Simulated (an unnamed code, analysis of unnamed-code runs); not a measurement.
# Vibrations at Li_i in LiCl (Fm-3m)

Which modes are local to Li_i in LiCl (Fm-3m), and how do they shift with mass?

Program: the unnamed code. Level of theory: plane-wave PAW DFT, PBE; finite-displacement force constants among the atoms nearest to a defect, the others at rest; PAW set soft_1. Results are calculated unless marked as measured.

**1. The starting structure**

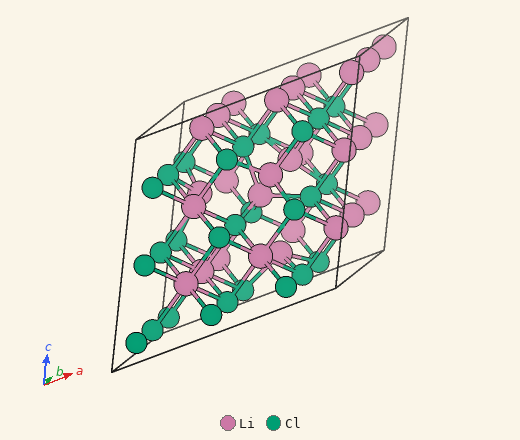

Start, viewed slightly off an axis; lithium pink, chlorine teal. Bonds to atoms that aren't drawn are left out.

The cell holds 55 atoms: 28 Li and 27 Cl. Cell: a = 10.923 Å, b = 10.923 Å, c = 10.923 Å, α = 60.0°, β = 60.0°, γ = 60.0°. It derives from LiCl (space group Fm-3m). Nearest the centre at fractional (0.250, 0.917, 0.250): Li55 at 0.01 Å, Cl16 at 2.25 Å, Cl14 at 2.26 Å, Cl2 at 2.26 Å, Cl32 at 2.27 Å, Li3 at 2.68 Å, Li33 at 2.70 Å, Li21 at 2.70 Å.

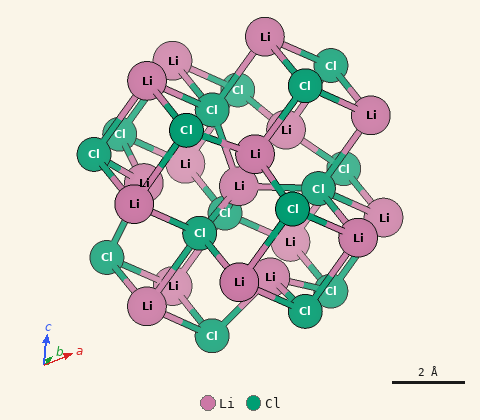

The atoms within 5 Å of the centre.

The cell's shortest repeat is 10.9 Å.

**2. Vibrational modes, charge 0, moment 1**

Displacing only the atoms next to the defect is far cheaper than the whole cell and serves for modes that stay there; each atom costs up to six self-consistent solves.

The 17 atoms nearest to the defect's starting centre are displaced in turn, the others stay at rest.

The choice cuts a shell of neighbours at 4.30 Å, so modes on the outermost atoms depend on the cut, which can also split degenerate modes.

Input file phon.q0_M1/input.yaml:

```yaml
crystal:
  lattice:
    - [0.0, 7.72382158, 7.72382158]
    - [7.72382158, 0.0, 7.72382158]
    - [7.72382158, 7.72382158, 0.0]
  atoms:
    - { symbol: Li, position: [-0.00037106377, -0.00089281079, -0.00202072314] }
    - { symbol: Cl, position: [0.16613231571, 0.16989262823, 0.16456358525] }
    - { symbol: Li, position: [-0.05104483229, 0.01659899422, 0.35039382782] }
    - { symbol: Cl, position: [0.16604524639, 0.16831869203, 0.50141864867] }
    - { symbol: Li, position: [-0.00038595702, -0.00103832555, 0.66928075742] }
    - { symbol: Cl, position: [0.16598920897, 0.16835247796, 0.82965132223] }
    - { symbol: Li, position: [-0.00039388234, 0.33601035772, -0.00199651689] }
    - { symbol: Cl, position: [0.16773960605, 0.4995107018, 0.16607625016] }
    - { symbol: Li, position: [-0.0002713202, 0.33581832378, 0.33215387142] }
    - { symbol: Cl, position: [0.16595481736, 0.49670874134, 0.50146456488] }
    - { symbol: Li, position: [-0.00213926797, 0.33378860386, 0.66693698855] }
    - { symbol: Cl, position: [0.16767942954, 0.49954778325, 0.83239567633] }
    - { symbol: Li, position: [0.0010693419, 0.66626948024, -0.0007597605] }
    - { symbol: Cl, position: [0.1671850175, 0.83194645908, 0.16466447692] }
    - { symbol: Li, position: [-0.00033987831, 0.66467091216, 0.33219776052] }
    - { symbol: Cl, position: [0.16623294269, 0.83218807259, 0.5021927138] }
    - { symbol: Li, position: [-0.00034743226, 0.66472940664, 0.66910344269] }
    - { symbol: Cl, position: [0.16783209577, 0.83291002576, 0.8325103047] }
    - { symbol: Li, position: [0.35148491881, 0.01647134934, -0.05286397463] }
    - { symbol: Cl, position: [0.50317791966, 0.16828899539, 0.16438334401] }
    - { symbol: Li, position: [0.35222291011, 0.01661759814, 0.35040301235] }
    - { symbol: Cl, position: [0.50092390187, 0.16602474964, 0.4993096776] }
    - { symbol: Li, position: [0.33368425147, -0.001155125, 0.66664530336] }
    - { symbol: Cl, position: [0.50291091622, 0.16827249342, 0.82991652625] }
    - { symbol: Li, position: [0.33381125217, 0.33578179649, -0.00204711427] }
    - { symbol: Cl, position: [0.50318440409, 0.49656096963, 0.16445955344] }
    - { symbol: Li, position: [0.33370245435, 0.33348699247, 0.33193421755] }
    - { symbol: Cl, position: [0.50289940374, 0.49675247817, 0.50155446194] }
    - { symbol: Li, position: [0.33361701419, 0.33356681498, 0.66658681655] }
    - { symbol: Cl, position: [0.50156014516, 0.49910627267, 0.83254195915] }
    - { symbol: Li, position: [0.33406038727, 0.66462838587, -0.0020724656] }
    - { symbol: Cl, position: [0.50413507049, 0.83187092176, 0.1649715337] }
    - { symbol: Li, position: [0.35136973967, 0.61439273312, 0.34977450481] }
    - { symbol: Cl, position: [0.50328194529, 0.83093702116, 0.50171808102] }
    - { symbol: Li, position: [0.33391485223, 0.66473128522, 0.66910621805] }
    - { symbol: Cl, position: [0.50335974853, 0.83100764882, 0.82977226549] }
    - { symbol: Li, position: [0.67058090406, -0.0010014934, -0.0019311703] }
    - { symbol: Cl, position: [0.83159329939, 0.16813654765, 0.16453105609] }
    - { symbol: Li, position: [0.66862952645, -0.00124431977, 0.33190125752] }
    - { symbol: Cl, position: [0.83122361105, 0.16842907594, 0.50162862534] }
    - { symbol: Li, position: [0.66825234321, -0.0011658151, 0.66674263738] }
    - { symbol: Cl, position: [0.83407461639, 0.16661182811, 0.83250039485] }
    - { symbol: Li, position: [0.66874104636, 0.3336860465, -0.00359218336] }
    - { symbol: Cl, position: [0.83403151116, 0.49950274856, 0.16614663529] }
    - { symbol: Li, position: [0.66836502946, 0.33357037075, 0.33196857951] }
    - { symbol: Cl, position: [0.83409300317, 0.49913831065, 0.49996213796] }
    - { symbol: Li, position: [0.66857322526, 0.33371047794, 0.66710774498] }
    - { symbol: Cl, position: [0.83412316192, 0.49914109128, 0.83257545525] }
    - { symbol: Li, position: [0.67084791236, 0.66478735052, -0.00200535738] }
    - { symbol: Cl, position: [0.8343591581, 0.83289724176, 0.16616755856] }
    - { symbol: Li, position: [0.67075798637, 0.664754323, 0.33220670786] }
    - { symbol: Cl, position: [0.83157371759, 0.83103725818, 0.50153810037] }
    - { symbol: Li, position: [0.66884457839, 0.66283744833, 0.66704237913] }
    - { symbol: Cl, position: [0.83413327577, 0.83292744666, 0.83258341664] }
    - { symbol: Li, position: [0.25104155999, 0.91683342707, 0.24914079761] }
  host:
    repeats: [3, 3, 3]
    atoms:
      - { symbol: Li, position: [0.0, 0.0, 0.0] }
      - { symbol: Cl, position: [0.5, 0.5, 0.5] }
basis:
  ecutwfc: 420
  xc_grid: 2
hamiltonian:
  xc: pbe
  pseudopotentials: { kind: paw, paw: { folder: soft_1 } }
kpoints:
  mp_grid: { grid: [1, 1, 1] }
magnetization:
  spin_polarized: true
  initial_magnetization: 1
  spin_locking: { lock_magnetization: hard }
scf:
  occupations: { method: fermi_dirac, width: 0.01 }
  max_iter: 80
output: {}
checkpoint:
  read: "../q0_M1.relax_smeared.run"
  write: "../phon.q0_M1.run"
  compress: false
  write_wavefunctions: false
  write_every: 100000
phonons:
  supercell: [1, 1, 1]
  displaced_sites: [1, 2, 3, 4, 6, 8, 13, 15, 16, 18, 20, 24, 31, 32, 34, 39, 54]
```

Run with:

```bash
dft run input.yaml --threads 4 --pin off --max-ram 7536MiB --backend cpu --events-out ev --progress --plain --runs-dir out
```

Numbers of over 12 decimals in the logs are rounded to 6 here.

The program printed:

```text
[... repeated set-up lines and file paths are left out, and long positions are rounded to six places ...]
Engine: dft, aarch64-unknown-linux-gnu
Pseudopotentials: kind: paw
Pseudopotential: Li, paw, valence charge 3, recommended cutoff 420 eV (normal), soft_1/Li.paw
Pseudopotential: Cl, paw, valence charge 7, recommended cutoff 420 eV (normal), soft_1/Cl.paw
Functional definition: PBE
  parameter kappa = 0.804
  parameter beta = 0.066725
  exchange = pbe_x(kappa = kappa, mu = beta*pi^2/3)
  correlation = pbe_c(beta = beta)
Crystal: 55 atoms, lattice volume = 921.567 Å³
Basis set: ecut = 420 eV, 18053 PW (Γ), exchange–correlation on 150×150×150 points (8 copies of the dense FFT grid, shifted against one another)
Bands: 192, of which v1, the nominal top of the filled ones, is band 137 counted from 1 (136 counted from 0)
Symmetry: 1 space group operations
k-points: 1
Non-local potential: Li, projectors of the file, l = 0: 3, l = 1: 2, l = 2: 1
Non-local potential: Cl, projectors of the file, l = 0: 2, l = 1: 2, l = 2: 1
PAW form: soft (Blöchl's): semilocal exchange-correlation on the pseudo side does not see the compensation charge
PAW one-centre angular grid: Li, 110 points (default); XC on 96 Gauss nodes
PAW one-centre angular grid: Cl, 110 points (default); XC on 64 Gauss nodes
Initial density: read from a saved state, or passed on in memory by an earlier SCF of this step, an earlier step, the calling program or the single point that the run made first
Starting moments: Σ|m| = 1 μB on 55 of 55 sites; this step starts from the density that it was given
Initial wavefunctions: those read from a saved state, or passed on in memory by an earlier step or the calling program
Functional: x = pbe(κ = 0.804, μ = 0.219515), c = pbe(β = 0.066725)
iter 1 solved again at ethr=1.00e-12 eV; its pass at ethr=3.10e-3 eV (dr2=4.92e-10 eV) is discarded
SCF iter   1: F=—  HF=-34972.226448 eV  |F-HF|=—  |Δ(HF+E_count)|=         —  Δρ=9.99e-8 (↑9.99e-8 ↓9.53e-8)  dr2=4.95e-10  dr2_m=4.23e-12  M=1.000 μB ∫|m|=1.042 μB  β_m=0.30  ethr=1.00e-12  ⟨swp⟩=4.0  Hψ=1387  notcnv=0
preconditioner: auto → Resta (q_TF=auto, 2.228 Å⁻¹)  ε∞=3.5  [insulator: Δε(μ)=0.616 eV  Ē_g=9.951 eV  σ=0.010 eV  W_gap=1.00  n_scr=168 (ndim 8)  ℏωp=15.6 eV  f_vac=0.000  D(μ)=0.00/eV (n_scr^D=0)  ε∞_Penn≈3.5]
spin=Collinear: Resta preconditioning applied to the charge; magnetization (m = ρ↑ − ρ↓) channel mixes plain (no charge-response kernel on spin).
SCF iter   2: F=—  HF=-34972.226448 eV  |F-HF|=—  |Δ(HF+E_count)|=  8.73e-11  Δρ=7.77e-8 (↑7.77e-8 ↓7.35e-8)  dr2=3.09e-10  dr2_m=2.44e-12  M=1.000 μB ∫|m|=1.042 μB  β_m=0.65  ethr=1.00e-12  ⟨swp⟩=1.0  Hψ=384  notcnv=0
SCF iter   3: F=-34972.226448 eV  HF=-34972.226448 eV  |F-HF|=0.00e0  |Δ(HF+E_count)|=  1.82e-10  Δρ=1.27e-8 (↑1.27e-8 ↓1.23e-8)  dr2=1.01e-11  dr2_m=5.94e-15  M=1.000 μB ∫|m|=1.042 μB  ethr=1.00e-12  ⟨swp⟩=3.0  Hψ=1213  notcnv=0
SCF 1 converged in 3 iterations: F = -34972.226448 eV  dr2 = 1.01e-11
[...]
SCF 2 converged in 8 iterations: F = -34972.226442 eV  dr2 = 2.03e-13
[...]
SCF 3 converged in 3 iterations: F = -34972.226432 eV  dr2 = 2.58e-12
[...]
SCF 4 converged in 7 iterations: F = -34972.226457 eV  dr2 = 7.19e-13
[...]
SCF 5 converged in 3 iterations: F = -34972.226424 eV  dr2 = 2.73e-12
[...]
SCF 6 converged in 7 iterations: F = -34972.226457 eV  dr2 = 7.86e-13
[...]
SCF 7 converged in 3 iterations: F = -34972.226425 eV  dr2 = 2.76e-12
[...]
SCF 8 converged in 7 iterations: F = -34972.226446 eV  dr2 = 2.63e-12
[...]
SCF 9 converged in 3 iterations: F = -34972.226435 eV  dr2 = 3.61e-12
[...]
SCF 10 converged in 8 iterations: F = -34972.226445 eV  dr2 = 3.54e-13
[...]
SCF 11 converged in 3 iterations: F = -34972.226437 eV  dr2 = 4.07e-12
[...]
SCF 12 converged in 7 iterations: F = -34972.226445 eV  dr2 = 2.21e-12
[...]
SCF 13 converged in 3 iterations: F = -34972.226436 eV  dr2 = 3.62e-12
[...]
SCF 14 converged in 7 iterations: F = -34972.226445 eV  dr2 = 1.80e-12
[...]
SCF 99 converged in 3 iterations: F = -34972.226454 eV  dr2 = 4.91e-12
[...]
SCF 100 converged in 7 iterations: F = -34972.226440 eV  dr2 = 1.40e-12
[...]
SCF 101 converged in 3 iterations: F = -34972.226448 eV  dr2 = 5.59e-12
[...]
SCF 102 converged in 7 iterations: F = -34972.226448 eV  dr2 = 1.44e-12
[...]
SCF 103 converged in 3 iterations: F = -34972.226441 eV  dr2 = 5.67e-12
SCF converged after 3 iterations
Magnetization: 1.0000 μB (137.0000 up, 136.0000 down)
Absolute magnetization: 1.0422 μB (∫|ρ↑−ρ↓|, with the PAW one-centre terms)
Spin contamination: 0.0003 ħ² per cell (⟨S²⟩ above its minimum at these occupations)
Per-site moments (μB) at R_I (Å): [(0.00764406, 1.054735), (0.00779664, 0.931001), (0.010389, 0.977347), [... 52 left out ...]
Free energy (F): -34972.226448 eV
Harris-Foulkes:  -34972.226448 eV  (|F-HF|=0.00e0)
Internal energy: -34972.226448 eV  (E = F + TS)
E sigma→0 (E₀):  -34972.226448 eV
Fermi energy:    7.854478 (↑ 8.117386, ↓ 4.785500) eV
--- Per-component energies (eV) ---
  E_band       = -2870.524446
  E_kinetic    = 4618.574938
  E_local      = -9013.490053  (includes V_loc(G=0)·N_el)
  E_nonlocal   = 293.572224
  E_hartree    = 2654.429028
  E_xc         = -3180.831460
  E_vxc        = -3506.369361  (∫ρ·V_xc dr)
  E_paw        = -18473.567012  (= ΣΔE_a)
  E_vpaw       = -571.680035  (= ΣTr[D̂ρ^β])
  E_aug_tail   = 0.009789  (compensation charges beyond the density's cutoff)
  E_ewald      = -11870.923903
  E_smearing   = -0.000000  (= −TS)
  E_closure    = -0.000000  (closes the sum)
  Σ components = -34972.226448   (vs F -34972.226448, Δ=0.00e0)
--- Forces (eV/Å), atoms counted from 1 ---
  atom   1  Li    -0.00159845     0.00494095    -0.00133407
  atom   2  Cl     0.00210762     0.00164097     0.00170828
  atom   3  Li    -0.00288678     0.00186501     0.00327332
  [... 5 atoms left out ...]
  atom   9  Li    -0.00400135    -0.00175227     0.00143372
  [... 4 atoms left out ...]
  atom  14  Cl    -0.00043712    -0.00089921    -0.00359549
  [... 1 atom left out ...]
  atom  16  Cl     0.00156342     0.00501918    -0.00263954
  [... 2 atoms left out ...]
  atom  19  Li     0.00388960     0.00236479    -0.00138606
  [... 1 atom left out ...]
  atom  21  Li    -0.00314136    -0.00562600    -0.00464106
  [... 10 atoms left out ...]
  atom  32  Cl    -0.00177486     0.00240905     0.00108646
  atom  33  Li     0.00345337    -0.00219646     0.00369086
  [... 21 atoms left out ...]
  atom  55  Li    -0.00213124    -0.00024586    -0.00138548
  max |Σ_I F_I| component: 2.81e-6 eV/Å
--- Band table (eV) ---
  k-point 0 ↑: bands = ["-41.8751", "-41.8747", "-41.8745", "-41.8722", [... 184 left out ...] "12.0249", "12.0264", "12.0271", "12.0773"]
  k-point 0 ↓: bands = ["-41.8565", "-41.8561", "-41.8559", "-41.8532", [... 184 left out ...] "12.0610", "12.0624", "12.0631", "12.1255"]
--- Phonons: 102 displaced members + reference (amplitude 0.0025 Å, Σ member SCF iterations 525) ---
  symmetry images taken by strict's conditions (phonons.symmetry_images: auto; settled by no image being taken that strict refuses)
  force constants formed among 17 of 55 sites (Cl 1, Li 2, Cl 3, Li 4, Li 6, Li 8, Cl 13, Cl 15, Li 16, Li 18, Li 20, Li 24, Cl 31, Li 32, Li 34, Cl 39, Li 54); the other 38 at rest. The modes move the named sites alone.
  the frequencies, the zero-point energy and the sums are of the block with the acoustic sum rule laid on its rows. Row sums over every site: 1.9e-4 eV/Å² at the most
  transpose residual: 7.9e-5 eV/Å²
  largest component of a force at the reference: 6.5e-3 eV/Å on a named site, 7.4e-3 eV/Å on a site at rest
  frequencies among the named sites at Γ of the cell (cm⁻¹): 80.97 85.87 86.95 90.21 91.60 91.68 92.88 99.25 101.38 103.98 105.15 115.14 131.14 136.62 140.68 142.63 148.40 178.86 180.61 182.93 183.14 183.31 190.56 194.82 199.81 203.36 204.00 216.36 220.26 [...]
  unstable modes among the named sites: 0
  frequencies as built, with no sum rule (cm⁻¹): 80.96 85.87 86.95 90.20 91.59 91.68 92.88 99.25 101.38 103.97 105.15 115.13 131.14 136.61 140.68 142.62 148.40 178.86 180.61 182.93 183.14 183.31 190.56 194.82 199.81 203.36 204.00 216.36 220.26 226.48 229.12 [...]
  zero-point energy: 0.662210 eV/cell   skipped modes (ω ≤ 0): 0
  not written: the harmonic force-constant file, the file of eigenvectors (these modes' are written with the force constants), the density of states and the dispersion, which are of every site
```

Run time: 11 min. Hardware: 4 threads of Arm Neoverse V1, shared host; peak memory 1.4 GiB.

The column dr2 measures how far the density is from self-consistency, as an energy; F and HF (Harris–Foulkes) agree once it is small.

Frequencies (cm⁻¹): 81, 86, 87, 90, 92, 92, 93, 99, 101, 104, 105, 115, 131, 137, 141, 143, 148, 179, 181, 183, 183, 183, 191, 195, 200, 203, 204, 216, 220, 226, 229, 236, 238, 245, 254, 256, 258, 260, 273, 274, 279, 281, 282, 284, 305, 306, 311, 332, 454, 457, 458.

The highest modes, neighbours within 0.3 cm⁻¹ together, with the atoms that hold the largest share of the mass-weighted motion:

```csv
mode (cm⁻¹),modes,mostly on,share
458,1,Li55,0.81
457,1,Li55,0.81
454,1,Li55,0.82
332,1,10 Li atoms,0.96
311,1,6 Li atoms,0.85
306,1,6 Li atoms,0.83
305,1,9 Li atoms,0.93
284,1,6 Li atoms,0.93
282,1,4 Li atoms,0.87
281,1,4 Li atoms,0.88
279,1,4 Li atoms,0.90
274,1,5 Li atoms,0.95
```

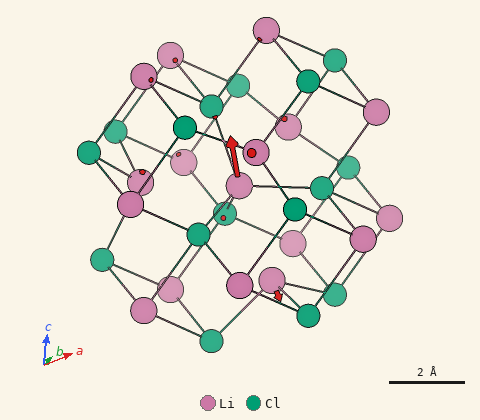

Displacements in the mode at 458 cm⁻¹; arrows are exaggerated.

The same force constants with one atom's mass changed (harmonic; one of equivalent atoms and modes; a selection: the three modes with most weight on each atom were tried, and rows pass where the shift fits the atom's share).

```csv
atom,mass (u),new mass (u),mode (cm⁻¹),with the new mass (cm⁻¹),old over new
Cl14,35.450,36.966,104,103,1.009
Cl14,35.450,36.966,101,100,1.010
Cl14,35.450,36.966,92,91,1.010
Cl16,35.450,36.966,90,90,1.007
Li55,6.940,6.015,458,486,0.943
Li55,6.940,6.015,457,485,0.942
Li55,6.940,6.015,454,482,0.942
```

**3. Summary of results**

```
atoms displaced      : 17
highest modes        : 458, 457, 454, 332 cm⁻¹
highest mode lies on : Li55, share 0.81
```

**Reading.** The highest mode among the displaced atoms lies at 458 cm⁻¹, with a share of 0.81 on Li55. More than 3 % above the host's highest zone-centre mode (383 cm⁻¹, from a linear-response run of the host's unit cell, which may be at another functional or a lower cutoff, so it is good to some per cent) lie 458 cm⁻¹ (Li55), 457 cm⁻¹ (Li55), 454 cm⁻¹ (Li55). A mode above the host's spectrum can't spread into the crystal, and holding atoms can only lower the highest mode, so that one is local unless the host has higher modes off the zone centre. In the relaxed cell the nearest neighbours of Li55 are Cl16 at 2.26 Å, Cl2 at 2.26 Å and Cl32 at 2.26 Å. Limits: harmonic modes at zero temperature, the far atoms held, one cell of 55 atoms sampled at the zone centre, and PBE's own bond lengths, which move frequencies by a few per cent.

[Logs are printed without paths, hosts, clocks, repeated set-up lines and the standing remarks that a program may print on its own settings, such as how far it seeks lower states.]

[Hosts, paths, dates, database ids (printed as entryN), source tags and the programs' standing remarks are cut or masked in the printed files.]

[For some hosts the program warned that the k-mesh of the response run may be too coarse for force constants and the static dielectric constant; such warnings are not shown here.]
